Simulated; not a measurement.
# EuMn₂As₂ seen along its three axes

EuMn₂As₂ (space group P3̄m1, No. 164); a = 3.946 Å and c = 6.962 Å. Cell and atoms were relaxed with PBE with D3(BJ) dispersion.

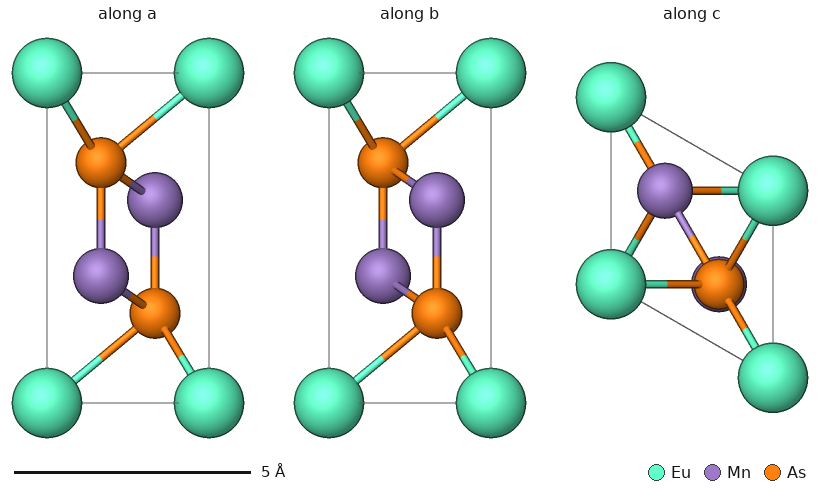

Down c the outline of the cell is a rhombus with angles of 60° and 120°, 3.95 Å on a side. The other two views show the cell's height c = 6.96 Å.

Atoms that lie behind one another merge in such a view: the 12 balls drawn show at 8 places down a, 8 places down b and 6 places down c.

Cost of the run (cell relaxation, PBE+D3(BJ), spin-polarised, EuMn2As2, 5 atoms, k-mesh 9×9×4, cutoff 420 eV): 2 min of wall time on 4 threads of Arm Neoverse N1, shared host.
